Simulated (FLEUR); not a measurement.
# Energy of Zn along an even scaling of the cell

System: Zn (1 atom in the cell).
Method: Kohn-Sham DFT of a periodic cell, PBE, all-electron, no spin polarisation (FLEUR MaX-R8.1 (later development tree)).

The 7 runs differ only in the geometry, by an even scaling of the cell at fixed fractional positions. The structure derives from a Materials Project entry.

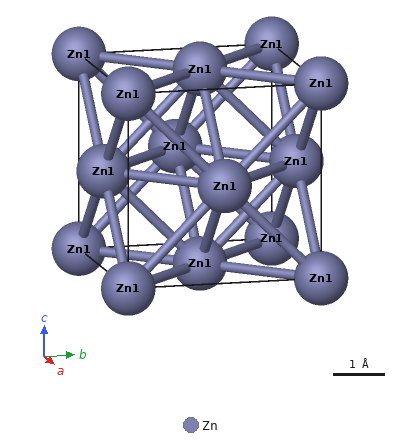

Figure 1. The structure of run 4 (ball-and-stick view of the cell 4 times as large as that of the calculation, set on its symmetry axes, seen slightly off an axis; atoms are numbered from 1 in the order of the input).

## Input of run 4
```
<?xml version="1.0" encoding="UTF-8" standalone="no"?>
<fleurInput fleurInputVersion="0.39">
   <comment>
      Zn                                                                                                  
   </comment>
   <calculationSetup>
      <cutoffs Kmax="4.12" Gmax="12.8" GmaxXC="12.8" numbands="0"/>
      <scfLoop itmax="60" minDistance="0.00001" maxIterBroyd="15" imix="Anderson" alpha="0.05" precondParam="0.0" spinf="2.0" sdNocoIR="T"/>
      <coreElectrons ctail="T" frcor="F" kcrel="0" coretail_lmax="0"/>
      <xcFunctional name="pbe" relativisticCorrections="F"/>
      <magnetism jspins="1"/>
      <soc l_soc="F" theta="0.0" phi="0.0" spav="F"/>
      <expertModes spex="0" secvar="F"/>
      <geometryOptimization l_f="T" forcealpha="1.0" forcemix="BFGS" epsdisp="0.0005" epsforce="0.0002"/>
      <ldaU l_linMix="F" mixParam="0.05" spinf="1.0"/>
   </calculationSetup>
   <cell>
      <bzIntegration valenceElectrons="20.0" mode="hist" fermiSmearingEnergy="0.00183747">
         <kPointListSelection listName="default-1"/>
         <!-- k-points included here -->
         <xi:include xmlns:xi="http://www.w3.org/2001/XInclude" href="kpts.xml"> </xi:include>
      </bzIntegration>
      <!-- symmetry operations included here -->
      <xi:include xmlns:xi="http://www.w3.org/2001/XInclude" href="sym.xml"> </xi:include>
      <bulkLattice scale="1.0">
         <bravaisMatrix>
            <row-1>    0.0000000000000000     3.7128885361870894     3.7128885361870894</row-1>
            <row-2>    3.7128885361870894     0.0000000000000000     3.7128885361870894</row-2>
            <row-3>    3.7128885361870894     3.7128885361870894     0.0000000000000000</row-3>
         </bravaisMatrix>
      </bulkLattice>
   </cell>
   <atomSpecies>
      <species name="Zinc (Zn)" element="Zn" atomicNumber="30">
         <mtSphere radius="2.38" gridPoints="803" logIncrement="0.015"/>
         <atomicCutoffs lmax="10" lnonsphr="8"/>
         <electronConfig flipSpins="F">
            <coreConfig>(1s1/2) (2s1/2) (2p1/2) (2p3/2)</coreConfig>
            <valenceConfig>(3s1/2) (3p1/2) (3p3/2) (4s1/2) (3d3/2) (3d5/2)</valenceConfig>
         </electronConfig>
         <energyParameters s="4" p="4" d="3" f="4"/>
         <lo type="SCLO" l="0" n="3" eDeriv="0"/>
         <lo type="SCLO" l="1" n="3" eDeriv="0"/>
         <lo type="SCLO" l="1" n="3" eDeriv="1"/>
         <lo type="HELO" l="2" n="4" eDeriv="0"/>
         <lo type="HELO" l="2" n="4" eDeriv="1"/>
         <lo type="SCLO" l="3" n="4" eDeriv="2"/>
      </species>
   </atomSpecies>
   <atomGroups>
      <atomGroup species="Zinc (Zn)">
         <relPos label="                   1">.0000000000 .0000000000 .0000000000</relPos>
         <force calculate="T" relaxXYZ="TTT"/>
      </atomGroup>
   </atomGroups>
   <output dos="F" band="F" slice="F">
      <checks vchk="F" cdinf="F"/>
      <bandDOS minEnergy="-.5*Htr" maxEnergy="0.5*Htr" sigma="0.015" storeEVData="T"/>
      <vacuumDOS vacdos="F" integ="F" star="F" nstars="0" locx1="0.0" locy1="0.0" locx2="0.0" locy2="0.0" nstm="0" tworkf="0.0"/>
      <unfoldingBand unfoldBand="F" supercellX="1" supercellY="1" supercellZ="1"/>
      <plotting iplot="0" polar="F">
         <plot TwoD="T" vec1="  1.0  0.0  0.0" vec2="  0.0  1.0  0.0" vec3="  0.0  0.0  1.0" zero="  0.0  0.0  0.0" file="plot"/>
      </plotting>
      <chargeDensitySlicing numkpt="0" minEigenval="0.0" maxEigenval="0.0" nnne="0" pallst="F"/>
      <specialOutput eonly="F"/>
      <moessbauerParams electricFieldGradient="T" isomerShift="T" coreHyperfine="T" valenceHyperfine="T"/>
      <magneticCircularDichroism mcd="F" energyLo="-10.0" energyUp="0.0"/>
   </output>
  <!-- We include the file relax.xml here to enable relaxations (see documentation) -->
  <xi:include xmlns:xi="http://www.w3.org/2001/XInclude" href="relax.xml"> <xi:fallback/> </xi:include>
</fleurInput>
```

Command:
```bash
inpgen -f crystal.txt -profile fastHighL; fleur_MPI
```

Lattice vectors (Å) and fractional positions of run 4:
```
   0.000000    1.964776    1.964776
   1.964776    0.000000    1.964776
   1.964776    1.964776    0.000000
Zn  0.000000  0.000000  0.000000
```

Run 3 has the same physical settings and fractional positions; its lattice vectors (Å) are:
```
   0.000000    1.951589    1.951589
   1.951589    0.000000    1.951589
   1.951589    1.951589    0.000000
```

## Results, with one run withheld

| run | volume per atom (Å³) | free energy per atom, from the lowest run given (meV) |
| --- | --- | --- |
| 1 | 14.259 | 11.88 |
| 2 | 14.563 | 4.84 |
| 3 | 14.866 | ? |
| 4 | 15.169 | 0.00 |
| 5 | 15.473 | 1.59 |
| 6 | 15.776 | 5.35 |
| 7 | 16.080 | 11.11 |

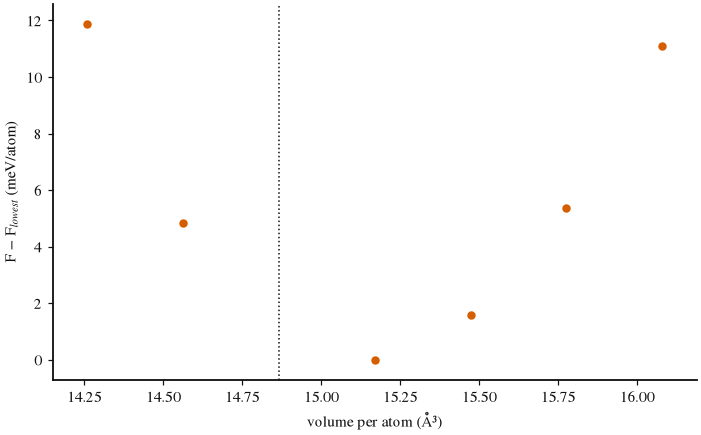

Figure 2. Free energy per atom of the runs given; the dotted line marks run 3.

What should run 3 give?

A cubic polynomial in V^(−2/3) (the Birch–Murnaghan form), fitted to the 6 runs given, misses them by at most 0.03 meV per atom. With x = V^(−2/3) − 0.16299 Å⁻², it reads F = 0.066812 − 259.42 x + 2.6679e+05 x² + 8.7903e+05 x³ (meV per atom). At run 3 it gives 1.00 meV per atom, and the run itself gives 1.00. The fit has its minimum at 15.129 Å³ per atom, where V d²F/dV² gives 67.4 GPa: the bulk modulus at this level, since symmetry fixes the shape and the positions.

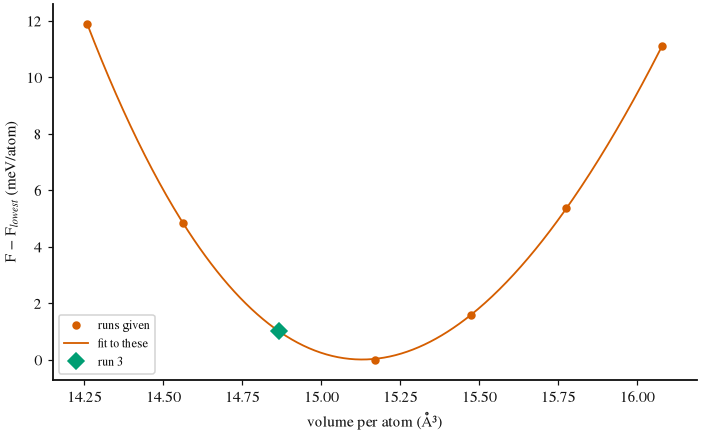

Figure 3. The fit and the withheld run.

## Output (run 3)
```
Welcome to FLEUR        (www.flapw.de)
      MaX-Release 8.1          (www.max-centre.eu)

 ========== k-point set info ==========
 Selected k-point list: default-1
 k-point list type: mesh
 12 x 12 x 12
 Number of k points: 72

 ------------Calculation Setup---------------------------
 Number of MPI-tasks      :            1
 Number of PE/node        :            1
 Number of OMP-threads    :            1
 Most efficient MPI parallelization for:
           1           2           3           4           6           8           9          12          18          24          36          72
 Additional eigenvalue parallelization possible
 Number of basis functions:          169
 Approximate size of matrices (H+S) per k-point:         0.000 GB
 --------------------------------------------------------

 Iteration:     1   Distance:       9.60463937 me/bohr^3

 Iteration:     2   Distance:       7.85054482 me/bohr^3

 Iteration:     3   Distance:       3.55044745 me/bohr^3

 Iteration:     4   Distance:       2.27018359 me/bohr^3

 Iteration:     5   Distance:       2.13068202 me/bohr^3

 Iteration:     6   Distance:       0.30704839 me/bohr^3

 Iteration:     7   Distance:       0.34444460 me/bohr^3

 Iteration:     8   Distance:       0.00777251 me/bohr^3

 Iteration:     9   Distance:       0.01032071 me/bohr^3

 Iteration:    10   Distance:       0.00061095 me/bohr^3

 Iteration:    11   Distance:       0.00041761 me/bohr^3

 Iteration:    12   Distance:       0.00002468 me/bohr^3

 Iteration:    13   Distance:       0.00000512 me/bohr^3

 ********************************************************************
 Run finished successfully
 Stop message:
   all done
 ********************************************************************
```

Wall time of the runs: PBE equation of state (6 runs), 10 to 11 s each; PBE single point, 22 s. They ran on one thread of Intel Xeon Platinum 8375C (Ice Lake). This isn't a like-for-like benchmark. The hosts were shared with other jobs, which can slow a run.
